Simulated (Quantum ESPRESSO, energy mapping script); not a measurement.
## CrPdO2: J from the energies of magnetic orders

Wanted: the magnetic order of CrPdO2, its couplings and an estimate of its ordering temperature, by PBE+U (4 eV), QE, GBRV.

Main program and level: Quantum ESPRESSO 7.5; PBE with U = 4 eV on Cr d, ortho-atomic projectors; plane waves, U on orthogonalised atomic orbitals unless named otherwise, collinear spin, no spin–orbit coupling.

### Step 1. The starting structure

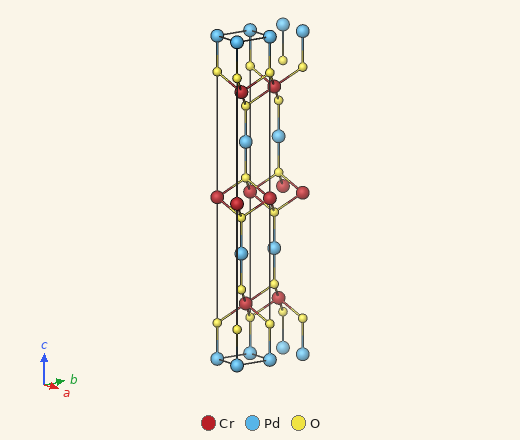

The cell as given, slightly off an axis (chromium red, palladium blue, oxygen yellow). 1×2×1 cells are drawn. This picture shows the conventional cell, with its axes. Some periodic images of atoms are drawn too.

The cell comes from a database of computed structures, and need not be the one that the compound takes in experiment.

The U corrects the self-interaction that lets semilocal functionals spread d and f electrons too far. Its value here is typed, not computed. These runs use Quantum ESPRESSO.

### Step 2. Parallel start in cell A (8 atoms)

The parallel order is the zero of energy for this cell and mesh.

The potential files are GBRV's for PBE; pw.x takes the functional from them.

The input, pw.in:

```
&control
  calculation = 'scf'
  prefix = 'pw'
  outdir = './tmp/'
  pseudo_dir = './pseudo/'
  verbosity = 'low'
/
&system
  ibrav = 0
  nat = 8
  ntyp = 3
  ecutwfc = 45
  ecutrho = 360
  nbnd = 64
  occupations = 'smearing'
  smearing = 'fd'
  degauss = 0.00367493
  nspin = 2
  starting_magnetization(1) = 0.2143
/
&electrons
  conv_thr = 2.0e-08
  electron_maxstep = 120
  mixing_beta = 0.3
  mixing_mode = 'plain'
/
ATOMIC_SPECIES
  Cr 51.9961 Cr.upf
  Pd 106.4200 Pd.upf
  O 15.9990 O.upf
CELL_PARAMETERS angstrom
  -1.47205629 2.54967629 0.00000000
  -4.41616887 -2.54967629 0.00000000
  1.47205629 0.84989209 6.01939764
ATOMIC_POSITIONS crystal
  Cr 0.50000000 0.00000000 0.50000000
  Cr 0.00000000 0.50000000 0.50000000
  Pd 0.50000000 0.50000000 0.00000000
  Pd 0.00000000 0.00000000 0.00000000
  O 0.50000000 0.38867409 0.66602227
  O 0.00000000 0.88867409 0.66602227
  O 0.50000000 0.61132591 0.33397773
  O 0.00000000 0.11132591 0.33397773
K_POINTS automatic
  10 6 5 0 0 0
HUBBARD {ortho-atomic}
U Cr-3d 4
```

Run with:

```
OMP_NUM_THREADS=1 mpirun -n 8 pw.x -nk 8 -in pw.in > pw.out
```

Log:

```text
Program PWSCF v.7.5 starts
[...]
unit-cell volume          =     609.8445 (a.u.)^3
     number of atoms/cell      =            8
[...]
number of electrons       =        84.00
     number of Kohn-Sham states=           64
     kinetic-energy cutoff     =      45.0000  Ry
     charge density cutoff     =     360.0000  Ry
     scf convergence threshold =      2.0E-08
[...]
Exchange-correlation= SLA  PW   PBE  PBE
[...]
Hubbard projectors: ortho-atomic
     Hubbard parameters of DFT+U (Dudarev formulation) in eV:
[...]
atomic species   magnetization
[...]
4 Sym. Ops., with inversion, found
[...]
number of k points=    96  Fermi-Dirac smearing, width (Ry)=  0.0037
[...]
Number of occupied Hubbard levels =    6.8000
     Atomic wfc used for Hubbard projectors are orthogonalized
[...]
iteration #  1     ecut=    45.00 Ry     beta= 0.30
[...]
Number of occupied Hubbard levels =   14.5149
[...]
total energy              =    -853.22205480 Ry
     estimated scf accuracy    <      57.73556955 Ry
     total magnetization       =     5.46 Bohr mag/cell
     absolute magnetization    =     5.69 Bohr mag/cell
     iteration #  2     ecut=    45.00 Ry     beta= 0.30
[...]
total energy              =    -872.93551211 Ry
     estimated scf accuracy    <     111.06142144 Ry
     total magnetization       =     0.43 Bohr mag/cell
     absolute magnetization    =     0.56 Bohr mag/cell
     iteration #  3     ecut=    45.00 Ry     beta= 0.30
[...]
total energy              =    -877.45818322 Ry
     estimated scf accuracy    <      25.41398080 Ry
     total magnetization       =     0.15 Bohr mag/cell
     absolute magnetization    =     1.45 Bohr mag/cell
     iteration #  4     ecut=    45.00 Ry     beta= 0.30
[...]
total energy              =    -877.17956622 Ry
     estimated scf accuracy    <       6.96906346 Ry
     total magnetization       =     3.79 Bohr mag/cell
     absolute magnetization    =     4.54 Bohr mag/cell
     iteration #  5     ecut=    45.00 Ry     beta= 0.30
[...]
total energy              =    -876.94817731 Ry
     estimated scf accuracy    <       2.61417254 Ry
     total magnetization       =     4.00 Bohr mag/cell
     absolute magnetization    =     5.29 Bohr mag/cell
     iteration #  6     ecut=    45.00 Ry     beta= 0.30
[...]
total energy              =    -877.37299564 Ry
     estimated scf accuracy    <       0.50237814 Ry
     total magnetization       =     5.90 Bohr mag/cell
     absolute magnetization    =     6.82 Bohr mag/cell
     iteration #  7     ecut=    45.00 Ry     beta= 0.30
[...]
total energy              =    -877.44928274 Ry
     estimated scf accuracy    <       0.13720537 Ry
     total magnetization       =     5.89 Bohr mag/cell
     absolute magnetization    =     6.69 Bohr mag/cell
     iteration #  8     ecut=    45.00 Ry     beta= 0.30
[...]
total energy              =    -877.52245160 Ry
     estimated scf accuracy    <       0.14182855 Ry
     total magnetization       =     5.82 Bohr mag/cell
     absolute magnetization    =     6.40 Bohr mag/cell
     iteration #  9     ecut=    45.00 Ry     beta= 0.30
[...]
total energy              =    -877.48534063 Ry
     estimated scf accuracy    <       0.19415599 Ry
     total magnetization       =     5.81 Bohr mag/cell
     absolute magnetization    =     6.34 Bohr mag/cell
     iteration # 10     ecut=    45.00 Ry     beta= 0.30
[...]
total energy              =    -877.49784756 Ry
     estimated scf accuracy    <       0.01759789 Ry
     total magnetization       =     5.89 Bohr mag/cell
     absolute magnetization    =     6.43 Bohr mag/cell
[...]
total energy              =    -877.49891305 Ry
[...]
iteration # 15     ecut=    45.00 Ry     beta= 0.30
[...]
total energy              =    -877.49896969 Ry
     estimated scf accuracy    <       0.00000773 Ry
     total magnetization       =     5.90 Bohr mag/cell
     absolute magnetization    =     6.37 Bohr mag/cell
     iteration # 16     ecut=    45.00 Ry     beta= 0.30
[...]
total energy              =    -877.49897091 Ry
     estimated scf accuracy    <       0.00000236 Ry
     total magnetization       =     5.90 Bohr mag/cell
     absolute magnetization    =     6.37 Bohr mag/cell
     iteration # 17     ecut=    45.00 Ry     beta= 0.30
[...]
total energy              =    -877.49897160 Ry
     estimated scf accuracy    <       0.00000025 Ry
     total magnetization       =     5.90 Bohr mag/cell
     absolute magnetization    =     6.36 Bohr mag/cell
     iteration # 18     ecut=    45.00 Ry     beta= 0.30
[...]
total energy              =    -877.49897177 Ry
     estimated scf accuracy    <       0.00000005 Ry
     total magnetization       =     5.90 Bohr mag/cell
     absolute magnetization    =     6.36 Bohr mag/cell
     iteration # 19     ecut=    45.00 Ry     beta= 0.30
[...]
Magnetic moment per site  (integrated on atomic sphere of radius R)
     atom   1 (R=0.276)  charge= 10.8813  magn=  2.4847
     atom   2 (R=0.276)  charge= 10.8813  magn=  2.4847
     atom   3 (R=0.282)  charge= 11.9974  magn= -0.0169
     atom   4 (R=0.282)  charge= 11.9974  magn= -0.0169
     atom   5 (R=0.276)  charge=  5.5043  magn= -0.0323
     atom   6 (R=0.276)  charge=  5.5044  magn= -0.0323
     atom   7 (R=0.276)  charge=  5.5043  magn= -0.0323
     atom   8 (R=0.276)  charge=  5.5044  magn= -0.0323
     End of self-consistent calculation
     =================== HUBBARD OCCUPATIONS ===================
     ------------------------ ATOM    1 ------------------------
     Tr[ns(  1)] (up, down, total) =   3.58622  0.55802  4.14424
     Atomic magnetic moment for atom   1 =   3.02819
     SPIN  1
     eigenvalues:
       0.313  0.313  0.987  0.987  0.988
     eigenvectors (columns):
       0.000  0.000  0.000  0.005 -1.000
      -0.692  0.400 -0.301 -0.520 -0.002
      -0.400 -0.692  0.520 -0.301 -0.001
      -0.300 -0.520 -0.692  0.400  0.002
      -0.520  0.301  0.400  0.692  0.003
     occupation matrix ns (before diag.):
       0.988  0.000  0.000  0.000  0.000
       0.000  0.556 -0.000 -0.000 -0.324
       0.000 -0.000  0.556 -0.324 -0.000
       0.000 -0.000 -0.324  0.743  0.000
[...]
SPIN  2
     eigenvalues:
[...]
eigenvectors (columns):
[...]
occupation matrix ns (before diag.):
[...]
------------------------ ATOM    2 ------------------------
     Tr[ns(  2)] (up, down, total) =   3.58622  0.55803  4.14425
     Atomic magnetic moment for atom   2 =   3.02819
     SPIN  1
     eigenvalues:
[...]
eigenvectors (columns):
[...]
occupation matrix ns (before diag.):
[...]
SPIN  2
     eigenvalues:
[...]
eigenvectors (columns):
[...]
occupation matrix ns (before diag.):
       0.043  0.000  0.000 -0.000 -0.000
       0.000  0.144 -0.000 -0.000  0.070
       0.000 -0.000  0.144  0.070 -0.000
      -0.000 -0.000  0.070  0.114 -0.000
      -0.000  0.070 -0.000 -0.000  0.114
     Number of occupied Hubbard levels =    8.2885
     Number of k-points >= 100: set verbosity='high' to print the bands.
     the Fermi energy is    13.2353 ev
!    total energy              =    -877.49897183 Ry
     estimated scf accuracy    <          7.8E-09 Ry
     smearing contrib. (-TS)   =      -0.00095881 Ry
     internal energy E=F+TS    =    -877.49801302 Ry
     The total energy is F=E-TS. E is the sum of the following terms:
     one-electron contribution =    -319.05713295 Ry
     hartree contribution      =     212.08752346 Ry
     xc contribution           =    -137.18035791 Ry
     ewald contribution        =    -633.62375290 Ry
     Hubbard energy            =       0.27570728 Ry
     total magnetization       =     5.90 Bohr mag/cell
     absolute magnetization    =     6.36 Bohr mag/cell
     convergence has been achieved in  19 iterations
=------------------------------------------------------------------------------=
   JOB DONE.
=------------------------------------------------------------------------------=
```

Wall time 2.5 min (8 MPI ranks of Arm Neoverse V2, shared host); peak memory 1.7 GiB.

Spin moment in the sphere by atom:

```
atom  spin moment in the sphere (μB)
 Cr1                            2.48
 Cr2                            2.48
 Pd3                           -0.02
 Pd4                           -0.02
  O5                           -0.03
  O6                           -0.03
  O7                           -0.03
  O8                           -0.03
```

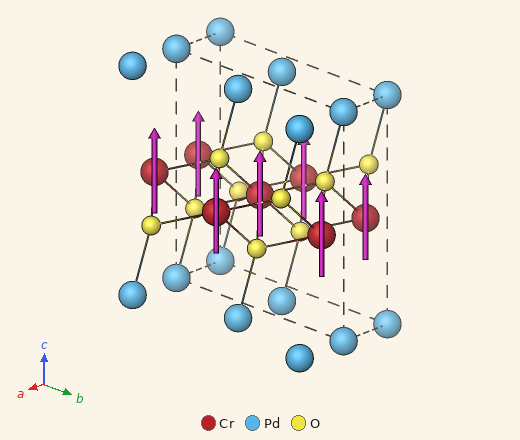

Spin moment in the sphere as arrows, the longest 2.48 μB. Up and down stand for the sign. Arrows give size and sign along the axis of quantisation, drawn up and down the page. Bonds to atoms that aren't drawn are left out. 2×1×1 cells are drawn. Some periodic images of atoms are drawn too.

The run ends ferromagnetic.

### Step 3. Run 2 (compensated +−; cell A, 8 atoms)

This order reverses 4 of the 6 neighbours at 2.94 Å and 4 of the 6 neighbours at 6.25 Å, counted for an average magnetic atom.

Changes to pw.in since step 2:

```diff
@@ -10,6 +10,6 @@
   nat = 8
-  ntyp = 3
+  ntyp = 4
   ecutwfc = 45
   ecutrho = 360
-  nbnd = 64
+  nbnd = 61
   occupations = 'smearing'
@@ -19,2 +19,3 @@
   starting_magnetization(1) = 0.2143
+  starting_magnetization(2) = -0.2143
 /
@@ -27,3 +28,4 @@
 ATOMIC_SPECIES
-  Cr 51.9961 Cr.upf
+  Cr1 51.9961 Cr.upf
+  Cr2 51.9961 Cr.upf
   Pd 106.4200 Pd.upf
@@ -35,4 +37,4 @@
 ATOMIC_POSITIONS crystal
-  Cr 0.50000000 0.00000000 0.50000000
-  Cr 0.00000000 0.50000000 0.50000000
+  Cr1 0.50000000 0.00000000 0.50000000
+  Cr2 0.00000000 0.50000000 0.50000000
   Pd 0.50000000 0.50000000 0.00000000
@@ -46,2 +48,3 @@
 HUBBARD {ortho-atomic}
-U Cr-3d 4
+U Cr1-3d 4
+U Cr2-3d 4
```

Log:

```text
[banner, memory and clock lines left out]
Program PWSCF v.7.5 starts
[...]
unit-cell volume          =     609.8445 (a.u.)^3
     number of atoms/cell      =            8
[...]
number of electrons       =        84.00
     number of Kohn-Sham states=           61
     kinetic-energy cutoff     =      45.0000  Ry
     charge density cutoff     =     360.0000  Ry
     scf convergence threshold =      2.0E-08
[...]
Exchange-correlation= SLA  PW   PBE  PBE
[...]
Hubbard projectors: ortho-atomic
     Hubbard parameters of DFT+U (Dudarev formulation) in eV:
[...]
atomic species   magnetization
[...]
4 Sym. Ops., with inversion, found
[...]
number of k points=    96  Fermi-Dirac smearing, width (Ry)=  0.0037
[...]
Number of occupied Hubbard levels =    6.8000
     Atomic wfc used for Hubbard projectors are orthogonalized
[...]
iteration #  1     ecut=    45.00 Ry     beta= 0.30
[...]
Number of occupied Hubbard levels =   14.9026
[...]
total energy              =    -851.53382502 Ry
     estimated scf accuracy    <      61.32298894 Ry
     total magnetization       =    -0.00 Bohr mag/cell
     absolute magnetization    =     5.22 Bohr mag/cell
     iteration #  2     ecut=    45.00 Ry     beta= 0.30
[...]
total energy              =    -872.63904527 Ry
     estimated scf accuracy    <     119.63713286 Ry
     total magnetization       =     0.00 Bohr mag/cell
     absolute magnetization    =     0.46 Bohr mag/cell
     iteration #  3     ecut=    45.00 Ry     beta= 0.30
[...]
total energy              =    -877.85768040 Ry
     estimated scf accuracy    <      27.62555018 Ry
     total magnetization       =     0.00 Bohr mag/cell
     absolute magnetization    =     0.90 Bohr mag/cell
[...]
total energy              =    -877.49978072 Ry
[...]
iteration # 20     ecut=    45.00 Ry     beta= 0.30
[...]
total energy              =    -877.49978079 Ry
     estimated scf accuracy    <       0.00000002 Ry
     total magnetization       =     0.00 Bohr mag/cell
     absolute magnetization    =     6.32 Bohr mag/cell
     iteration # 21     ecut=    45.00 Ry     beta= 0.30
[...]
Magnetic moment per site  (integrated on atomic sphere of radius R)
     atom   1 (R=0.276)  charge= 10.8774  magn=  2.4585
     atom   2 (R=0.276)  charge= 10.8774  magn= -2.4585
     atom   3 (R=0.282)  charge= 11.9975  magn= -0.0062
[...]
atom   7 (R=0.276)  charge=  5.5047  magn=  0.0081
     atom   8 (R=0.276)  charge=  5.5047  magn= -0.0081
     End of self-consistent calculation
     =================== HUBBARD OCCUPATIONS ===================
     ------------------------ ATOM    1 ------------------------
     Tr[ns(  1)] (up, down, total) =   3.57185  0.57089  4.14275
     Atomic magnetic moment for atom   1 =   3.00096
     SPIN  1
     eigenvalues:
       0.302  0.313  0.985  0.985  0.987
     eigenvectors (columns):
      -0.000 -0.008  0.000  0.989  0.146
      -0.395  0.689 -0.306  0.082 -0.518
[...]
occupation matrix ns (before diag.):
[...]
SPIN  2
     eigenvalues:
[...]
eigenvectors (columns):
[...]
occupation matrix ns (before diag.):
[...]
------------------------ ATOM    2 ------------------------
     Tr[ns(  2)] (up, down, total) =   0.57090  3.57186  4.14276
     Atomic magnetic moment for atom   2 =  -3.00096
     SPIN  1
     eigenvalues:
[...]
eigenvectors (columns):
[...]
occupation matrix ns (before diag.):
[...]
SPIN  2
     eigenvalues:
[...]
eigenvectors (columns):
[...]
occupation matrix ns (before diag.):
[...]
0.002  0.003 -0.329  0.732  0.005
       0.003 -0.326  0.003  0.005  0.737
     Number of occupied Hubbard levels =    8.2855
     Number of k-points >= 100: set verbosity='high' to print the bands.
     the Fermi energy is    13.2470 ev
!    total energy              =    -877.49978082 Ry
     estimated scf accuracy    <          5.9E-09 Ry
     smearing contrib. (-TS)   =      -0.00092933 Ry
     internal energy E=F+TS    =    -877.49885149 Ry
     The total energy is F=E-TS. E is the sum of the following terms:
     one-electron contribution =    -318.99798517 Ry
     hartree contribution      =     212.01284066 Ry
     xc contribution           =    -137.16802106 Ry
     ewald contribution        =    -633.62375290 Ry
     Hubbard energy            =       0.27806698 Ry
     total magnetization       =     0.00 Bohr mag/cell
     absolute magnetization    =     6.32 Bohr mag/cell
     convergence has been achieved in  21 iterations
```

Run time: 2.6 min. Hardware: 8 MPI ranks; peak memory 1.7 GiB.

Spin moment in the sphere by atom:

```
atom  spin moment in the sphere (μB)
 Cr1                            2.46
 Cr2                           -2.46
 Pd3                           -0.01
 Pd4                            0.01
  O5                            0.01
  O6                           -0.01
  O7                            0.01
  O8                           -0.01
```

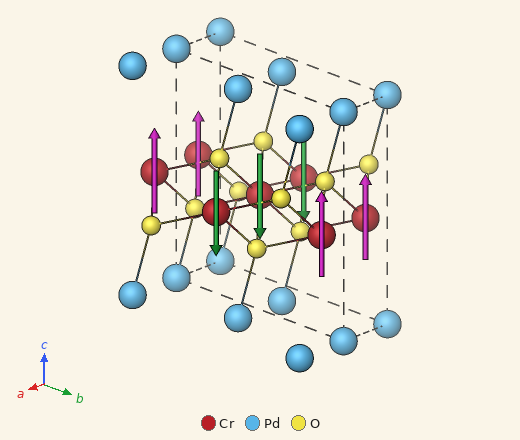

Spin moment in the sphere as arrows, the longest 2.46 μB. Up and down stand for the sign. Arrows give size and sign along the axis of quantisation, drawn up and down the page. The two directions have two colours. Bonds to atoms that aren't drawn are left out. 2×1×1 cells are drawn. Some periodic images of atoms are drawn too.

The run ends antiferromagnetic, 5.60 meV a magnetic atom below the parallel order of its cell (energies taken at zero occupation width, not the printed F).

### Step 4. Run 3 (parallel; cell B, 8 atoms)

The parallel order again, as the reference for this cell.

This run holds the same structure in another cell (α 105.8 → 97.8°, β 90.0 → 103.6°).

The input, pw.in:

```
&control
  calculation = 'scf'
  prefix = 'pw'
  outdir = './tmp/'
  pseudo_dir = './pseudo/'
  verbosity = 'low'
/
&system
  ibrav = 0
  nat = 8
  ntyp = 3
  ecutwfc = 45
  ecutrho = 360
  nbnd = 64
  occupations = 'smearing'
  smearing = 'fd'
  degauss = 0.00367493
  nspin = 2
  starting_magnetization(1) = 0.2143
/
&electrons
  conv_thr = 2.0e-08
  electron_maxstep = 120
  mixing_beta = 0.3
  mixing_mode = 'plain'
/
ATOMIC_SPECIES
  Cr 51.9961 Cr.upf
  Pd 106.4200 Pd.upf
  O 15.9990 O.upf
CELL_PARAMETERS angstrom
  -2.94411258 0.00000000 0.00000000
  0.00000000 5.09935257 0.00000000
  1.47205629 -0.84989209 -6.01939764
ATOMIC_POSITIONS crystal
  Cr 0.25000000 0.75000000 0.50000000
  Cr 0.75000000 0.25000000 0.50000000
  Pd 0.00000000 0.00000000 0.00000000
  Pd 0.50000000 0.50000000 0.00000000
  O 0.66698886 0.55566295 0.33397773
  O 0.16698886 0.05566296 0.33397773
  O 0.83301114 0.94433705 0.66602227
  O 0.33301114 0.44433704 0.66602227
K_POINTS automatic
  10 6 10 0 0 0
HUBBARD {ortho-atomic}
U Cr-3d 4
```

Log:

```text
[banner, memory and clock lines left out]
Program PWSCF v.7.5 starts
[...]
unit-cell volume          =     609.8445 (a.u.)^3
     number of atoms/cell      =            8
[...]
number of electrons       =        84.00
     number of Kohn-Sham states=           64
     kinetic-energy cutoff     =      45.0000  Ry
     charge density cutoff     =     360.0000  Ry
[...]
The total energy is F=E-TS. E is the sum of the following terms:
     one-electron contribution =    -319.05720358 Ry
     hartree contribution      =     212.08766576 Ry
     xc contribution           =    -137.18042129 Ry
     ewald contribution        =    -633.62375331 Ry
     Hubbard energy            =       0.27570598 Ry
     total magnetization       =     5.90 Bohr mag/cell
     absolute magnetization    =     6.36 Bohr mag/cell
     convergence has been achieved in  19 iterations
[key lines of the parts left out:]
!    total energy              =    -877.49897030 Ry
the Fermi energy is    13.2348 ev
```

The job ended after 4.6 min (8 MPI ranks; peak memory 2.2 GiB).

The run ends ferromagnetic. For each magnetic atom its energy differs from the parallel run of the first cell by 0.03 meV, an error that one common reference would have brought in.

### Step 5. Run 4 (compensated +−; cell B, 8 atoms)

This order reverses 4 of the 6 neighbours at 2.94 Å and 2 of the 6 neighbours at 6.25 Å, counted for an average magnetic atom.

Changes to pw.in since step 4:

```diff
@@ -10,6 +10,6 @@
   nat = 8
-  ntyp = 3
+  ntyp = 4
   ecutwfc = 45
   ecutrho = 360
-  nbnd = 64
+  nbnd = 61
   occupations = 'smearing'
@@ -19,2 +19,3 @@
   starting_magnetization(1) = 0.2143
+  starting_magnetization(2) = -0.2143
 /
@@ -27,3 +28,4 @@
 ATOMIC_SPECIES
-  Cr 51.9961 Cr.upf
+  Cr1 51.9961 Cr.upf
+  Cr2 51.9961 Cr.upf
   Pd 106.4200 Pd.upf
@@ -35,4 +37,4 @@
 ATOMIC_POSITIONS crystal
-  Cr 0.25000000 0.75000000 0.50000000
-  Cr 0.75000000 0.25000000 0.50000000
+  Cr1 0.25000000 0.75000000 0.50000000
+  Cr2 0.75000000 0.25000000 0.50000000
   Pd 0.00000000 0.00000000 0.00000000
@@ -46,2 +48,3 @@
 HUBBARD {ortho-atomic}
-U Cr-3d 4
+U Cr1-3d 4
+U Cr2-3d 4
```

Log:

```text
[banner, memory and clock lines left out]
Program PWSCF v.7.5 starts
[...]
unit-cell volume          =     609.8445 (a.u.)^3
     number of atoms/cell      =            8
[...]
number of electrons       =        84.00
     number of Kohn-Sham states=           61
     kinetic-energy cutoff     =      45.0000  Ry
     charge density cutoff     =     360.0000  Ry
[...]
The total energy is F=E-TS. E is the sum of the following terms:
     one-electron contribution =    -318.99598139 Ry
     hartree contribution      =     212.00893541 Ry
     xc contribution           =    -137.16663985 Ry
     ewald contribution        =    -633.62375331 Ry
     Hubbard energy            =       0.27842619 Ry
     total magnetization       =     0.00 Bohr mag/cell
     absolute magnetization    =     6.27 Bohr mag/cell
     convergence has been achieved in  20 iterations
[key lines of the parts left out:]
!    total energy              =    -877.49994929 Ry
the Fermi energy is    13.2491 ev
```

The job ended after 4.5 min (8 MPI ranks; peak memory 2.2 GiB).

The run ends antiferromagnetic, 6.75 meV a magnetic atom below the parallel order of its cell (energies taken at zero occupation width, not the printed F).

(Part 1 of 2 ends here.)

[Logs and program files are shortened in this print: banners, set-up blocks, solver, clock and traceback lines can be left out without a mark of their own.]

[Logs are printed without paths, hosts, clocks, repeated set-up lines and the standing remarks that a program may print on its own settings, such as how far it seeks lower states.]

[Hosts, paths, dates, database ids (printed as entryN), source tags and the programs' standing remarks are cut or masked in the printed files.]

[Where a cell is said to come from a database of computed structures, the database is the Materials Project.]
